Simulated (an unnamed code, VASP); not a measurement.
## Cross-check of ScPbClO2 between VASP and the unnamed code

Aim: how closely do two programs agree when they are given the same cell, functional and k mesh? The cell is invented: As first built, before any earlier steps moved the atoms (in the runner's words): it takes the BiPbO2F structure with some of its atoms replaced by other elements, volume scaled by an estimate. It may not be a known or stable phase. The cell is taken from a series of VASP runs on this material, whose earlier steps may have relaxed, scaled or displaced it; both programs get it as it stands. Valence electrons are named where the data sets of a main pair hold unlike numbers.

Program: the unnamed code. Level of theory: plane waves, with VASP 6.6.1 beside it; band structure at BLYP with D4 and single point at BLYP with D4. Results are calculated unless marked as measured.

## (1) The starting structure

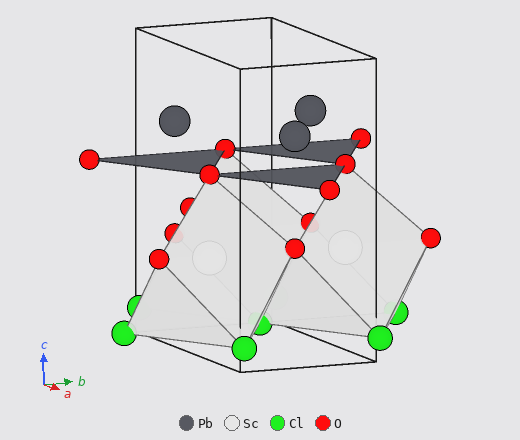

The starting structure, seen slightly off an axis (lead dark grey, scandium white, chlorine green, oxygen red). This picture shows the conventional cell, with its axes. Some periodic images of atoms are drawn too.

Coordinates:

```xyz
5
Lattice="3.1604 -1.8262 0.0237 3.1604 1.8262 0.0237 -0.0605 0.0000 7.5677" Properties=species:S:1:pos:R:3 pbc="T T T"
Pb    2.3066    0.0000    5.6449
Sc    4.4354    0.0000    2.5849
Cl    0.2333    0.0000    0.6339
O     2.3263    0.0000    2.8426
O     4.4218    0.0000    4.6630
```

## (2) VASP: band structure, BLYP with D4

Levels along a path test the potential and the projectors away from the mesh points.

Lines of VASP's logs that name or quote its potential files are left out.

INCAR

```
SYSTEM = ScPbClO2
PREC = Accurate
ENCUT = 520
EDIFF = 1E-06
NELM = 100
ISMEAR = 0
SIGMA = 0.05
LREAL = .FALSE.
ALGO = Normal
GGA = B5
ALDAX = 1
AGGAX = 1
AGGAC = 1
ALDAC = 0
IVDW = 13
VDW_S6 = 1
VDW_S8 = 2.34076671
VDW_A1 = 0.44488865
VDW_A2 = 4.0933009
NBANDS = 37
LORBIT = 11
LWAVE = .FALSE.
LCHARG = .FALSE.
KPAR = 2
```

POSCAR

```
ScPbClO2
1.0
    3.1604049888     -1.8262475071      0.0237226300
    3.1604049888      1.8262475071      0.0237226300
   -0.0605173970      0.0000000000      7.5677176766
Pb Sc Cl O
1 1 1 2
Direct
    0.3720433836      0.3720433836      0.7435822550
    0.7049414063      0.7049414063      0.3371561294
    0.0377149051      0.0377149051      0.0835233722
    0.3716090113      0.3716090113      0.3732915355
    0.7054142936      0.7054142936      0.6117467079
```

KPOINTS

```
Automatic mesh
0
Gamma
7 7 3
0 0 0
```

KPOINTS_OPT

```
Line mode
16
Line-mode
Reciprocal
  0.00000000   0.00000000   0.00000000 GAMMA
 -0.50000000  -0.50000000   0.00000000 Y

 -0.50000000  -0.50000000   0.00000000 Y
 -0.50010231  -0.50010231   0.49941279 F

 -0.50010231  -0.50010231   0.49941279 F
 -0.50000000  -0.50000000   0.50000000 L

 -0.50000000  -0.50000000   0.50000000 L
 -0.66656054  -0.33343946   0.50000000 I

 -0.33343946   0.33343946   0.50000000 I1
  0.00000000   0.00000000   0.50000000 Z

  0.00000000   0.00000000   0.50000000 Z
 -0.49989769  -0.49989769   0.50058721 F1

 -0.50000000  -0.50000000   0.00000000 Y
 -0.66652634  -0.33347366   0.00000000 X1

 -0.33347366   0.33347366   0.00000000 X
  0.00000000   0.00000000   0.00000000 GAMMA

  0.00000000   0.00000000   0.00000000 GAMMA
 -0.50000000   0.00000000   0.00000000 N

 -0.50000000   0.00000000   0.50000000 M
  0.00000000   0.00000000   0.00000000 GAMMA
```

Potentials, in the order of the species: Pb_d, Sc_sv, Cl and O (PBE family, release 64).

Launch:

```bash
$ mpirun -np 2 vasp_std
```

Numbers of over 12 decimals in the logs are rounded to 6 here.

What it wrote:

```text
[banner, memory and clock lines left out]
running    2 mpi-ranks, on    1 nodes
 distrk:  each k-point on    1 cores,    2 groups
 distr:  one band on    1 cores,    1 groups

 POSCAR found type information on POSCAR PbScClO
 POSCAR found :  4 types and       5 ions
|                                                                             |
|               ----> ADVICE to this user running VASP <----                  |
|                                                                             |
|     You enforced a specific xc type in the INCAR file but a different       |
|     [... a line on the potential file left out ...]
|     I HOPE YOU KNOW WHAT YOU ARE DOING!                                     |
|                                                                             |

 LDA part: xc-table for (Slater(with rela. corr.)+VWN5), standard interpolation
 POSCAR, INCAR and KPOINTS ok, starting setup
 FFT: planning ... GRIDC
 FFT: planning ... GRID_SOFT
 FFT: planning ... GRID
 WAVECAR not read
 entering main loop
       N       E                     dE             d eps       ncg     rms          rms(c)
DAV:   1     0.586491448760E+03    0.58649E+03   -0.20326E+04  3256   0.131E+03
DAV:   2     0.392145285790E+02   -0.54728E+03   -0.51465E+03  3256   0.412E+02
DAV:   3    -0.355003854142E+02   -0.74715E+02   -0.71722E+02  4198   0.165E+02
DAV:   4    -0.391972024595E+02   -0.36968E+01   -0.36775E+01  4760   0.402E+01
DAV:   5    -0.392720595715E+02   -0.74857E-01   -0.74822E-01  4414   0.542E+00    0.176E+01
DAV:   6    -0.310227347695E+02    0.82493E+01   -0.26184E+01  5267   0.430E+01    0.717E+00
DAV:   7    -0.307849972306E+02    0.23774E+00   -0.28917E+00  4611   0.119E+01    0.430E+00
DAV:   8    -0.306732731999E+02    0.11172E+00   -0.77931E-01  5104   0.636E+00    0.101E+00
DAV:   9    -0.306656110632E+02    0.76621E-02   -0.33765E-02  4856   0.163E+00    0.570E-01
DAV:  10    -0.306651341055E+02    0.47696E-03   -0.16329E-02  5136   0.988E-01    0.130E-01
DAV:  11    -0.306652524898E+02   -0.11838E-03   -0.85570E-04  4431   0.203E-01    0.705E-02
DAV:  12    -0.306653463112E+02   -0.93821E-04   -0.17668E-04  4496   0.937E-02    0.233E-02
DAV:  13    -0.306653620961E+02   -0.15785E-04   -0.25908E-05  4606   0.434E-02    0.136E-02
DAV:  14    -0.306653621993E+02   -0.10318E-06   -0.55924E-06  4064   0.176E-02
   1 F= -.33138776E+02 E0= -.33138776E+02  d E =-.244953E-21
 Start KPOINTS_OPT (optional k-point list driver)
k-point batch [1-44\160]
       N       E                     dE             ncg
DAV:   1     0.903867750120E+04   -0.43424E+05     3256
DAV:   2    -0.136547693527E+05   -0.22693E+05     3281
DAV:   3    -0.165597375858E+05   -0.29050E+04     4109
DAV:   4    -0.167184242844E+05   -0.15869E+03     4248
DAV:   5    -0.167239714362E+05   -0.55472E+01     4383
DAV:   6    -0.167241929589E+05   -0.22152E+00     4753
DAV:   7    -0.167241975460E+05   -0.45871E-02     4490
DAV:   8    -0.167241977187E+05   -0.17263E-03     4672
DAV:   9    -0.167241977224E+05   -0.37843E-05     2783
DAV:  10    -0.167241977229E+05   -0.49241E-06     2259
[...]
k-point batch [133-160\160]
       N       E                     dE             ncg
DAV:   1     0.133590869470E+05   -0.17220E+05     2080
DAV:   2    -0.110732928732E+04   -0.14466E+05     2087
DAV:   3    -0.297054641200E+04   -0.18632E+04     2638
DAV:   4    -0.307480504749E+04   -0.10426E+03     2704
DAV:   5    -0.307827087250E+04   -0.34658E+01     2746
DAV:   6    -0.307843476473E+04   -0.16389E+00     3041
DAV:   7    -0.307843728174E+04   -0.25170E-02     2813
DAV:   8    -0.307843740678E+04   -0.12504E-03     3028
DAV:   9    -0.307843740882E+04   -0.20409E-05     1778
DAV:  10    -0.307843740911E+04   -0.28775E-06     1449
```

Parts of OUTCAR (step 2):

```text
ion  position               nearest neighbor table
   1  0.372  0.372  0.744-   5 2.33   5 2.33   5 2.33   4 2.80   3 3.32   3 3.32   3 3.33   2 3.73
                             2 3.73   2 3.73
   2  0.705  0.705  0.337-   5 2.08   4 2.12   4 2.13   4 2.13   3 2.85   3 2.85   3 2.85   1 3.73
                             1 3.73   1 3.73
   3  0.038  0.038  0.084-   2 2.85   2 2.85   2 2.85   1 3.32   1 3.32   1 3.33
   4  0.372  0.372  0.373-   2 2.12   2 2.13   2 2.13   1 2.80
   5  0.705  0.705  0.612-   2 2.08   1 2.33   1 2.33   1 2.33

  LATTYP: Found a base centered monoclinic cell.
 ALAT       =     6.3209880419
 B/A-ratio  =     0.5778360899
 C/A-ratio  =     1.1972747923
 COS(beta)  =    -0.0004905542

 Subroutine GETGRP returns: Found  2 space group operations
 (whereof  2 operations were pure point group operations)

The static configuration has the point symmetry C_1h.

 Found     44 irreducible k-points:

   k-points           NKPTS =     44   k-points in BZ     NKDIM =     44   number of bands    NBANDS=     37

   dimension x,y,z NGX =    28 NGY =   28 NGZ =   56
   dimension x,y,z NGXF=    56 NGYF=   56 NGZF=  112

   ENCUT  =  520.0 eV  38.22 Ry    6.18 a.u.   6.79  6.79 14.07*2*pi/ulx,y,z

   NELECT =      44.0000    total number of electrons

 k-points in reciprocal lattice and weights: Automatic mesh
   0.00000000  0.00000000  0.00000000       0.007
   0.14285714 -0.00000000  0.00000000       0.027
   0.28571429  0.00000000  0.00000000       0.027
   0.42857143  0.00000000 -0.00000000       0.027
   0.14285714  0.14285714  0.00000000       0.014
   0.28571429  0.14285714 -0.00000000       0.027
   0.42857143  0.14285714 -0.00000000       0.027
  -0.42857143  0.14285714  0.00000000       0.027
  -0.28571429  0.14285714  0.00000000       0.027
[...]
-0.14285714 -0.28571429  0.33333333       0.027
  -0.14285714 -0.14285714  0.33333333       0.014

 average (electrostatic) potential at core
       1 -92.4113       2 -45.8921       3 -89.9947       4 -69.4402       5 -70.0903

 E-fermi :   4.4210

 k-point     1 :       0.0000    0.0000    0.0000
  band No.  band energies     occupation
    ...
     18       2.2154      2.00000
     19       2.2163      2.00000
     20       2.9600      2.00000
     21       2.9601      2.00000
     22       3.5013      2.00000
     23       7.8376      0.00000
     24       8.1704      0.00000
     25       8.1737      0.00000
     26       8.7816      0.00000
     27      10.4727      0.00000
    ...

 k-point     2 :       0.1429   -0.0000    0.0000
  band No.  band energies     occupation
    ...
     18       2.1492      2.00000
     19       2.2774      2.00000
     20       2.8527      2.00000
     21       3.1207      2.00000
     22       3.6032      2.00000
     23       8.0430      0.00000
     24       8.2109      0.00000
     25       8.3356      0.00000
     26       9.0301      0.00000
     27       9.9089      0.00000
    ...

 k-point     3 :       0.2857    0.0000    0.0000
  band No.  band energies     occupation
    ...
     18       1.9634      2.00000
     19       2.1253      2.00000
     20       2.6574      2.00000
     21       3.3626      2.00000
     22       3.5587      2.00000
     23       7.8257      0.00000
     24       8.2711      0.00000
     25       8.3499      0.00000
     26       8.9774      0.00000
     27       9.3122      0.00000
    ...

  DFT-D4 for vdW energy calculation

  Edisp (eV):   -2.47341

  Total      -0.02077    -0.01483    -0.00417     0.00000     0.00000    -0.00079
  in kB      -0.38085    -0.27199    -0.07648     0.00000     0.00000    -0.01458
  external pressure =       -0.24 kB  Pullay stress =        0.00 kB

  energy-cutoff  :      520.00
  volume of cell :       87.36
      direct lattice vectors                 reciprocal lattice vectors
     3.160404989 -1.826247507  0.023722630     0.158198076 -0.273785452  0.001265076
     3.160404989  1.826247507  0.023722630     0.158198076  0.273785452  0.001265076
    -0.060517397  0.000000000  7.567717677    -0.000991811  0.000000000  0.132132305

 POSITION                                       TOTAL-FORCE (eV/Angst)
 -----------------------------------------------------------------------------------
      2.30662      0.00000      5.64487        -0.000875      0.000000     -0.000680
      4.43540      0.00000      2.58495         0.001230      0.000000     -0.004396
      0.23333      0.00000      0.63387         0.004339      0.000000      0.002550
      2.32628      0.00000      2.84260        -0.001122      0.000000      0.006657
      4.42177      0.00000      4.66299        -0.003571      0.000000     -0.004131
 -----------------------------------------------------------------------------------
    total drift:                               -0.000162     -0.000000     -0.001767

  FREE ENERGIE OF THE ION-ELECTRON SYSTEM (eV)
  ---------------------------------------------------
  free  energy   TOTEN  =       -33.1387763546 eV

  energy  without entropy=      -33.1387763546  energy(sigma->0) =      -33.13877635

 total charge
# of ion       s       p       d       tot
------------------------------------------
    1        1.474   0.517   9.871  11.862
    2        2.184   6.173   0.991   9.348
    3        1.614   3.565   0.000   5.179
    4        1.554   3.469   0.000   5.023
    5        1.573   3.433   0.000   5.006
--------------------------------------------------
tot          8.400  17.156  10.863  36.419

[... 3 further parts left out ...]
```

Within 0.02 Å the cell has space group P3m1; at a tight tolerance a small distortion makes it Cm. Spin-orbit coupling is off here; with elements this heavy it splits and shifts levels by tenths of an eV or more.

[end of part 1 of 2]

[Lines on the potential files, build, host, timing and source positions are cut from VASP's logs without a mark.]

[Logs are printed without paths, hosts, clocks, repeated set-up lines and the standing remarks that a program may print on its own settings, such as how far it seeks lower states.]

[Hosts, paths, dates, database ids (printed as entryN), source tags and the programs' standing remarks are cut or masked in the printed files.]
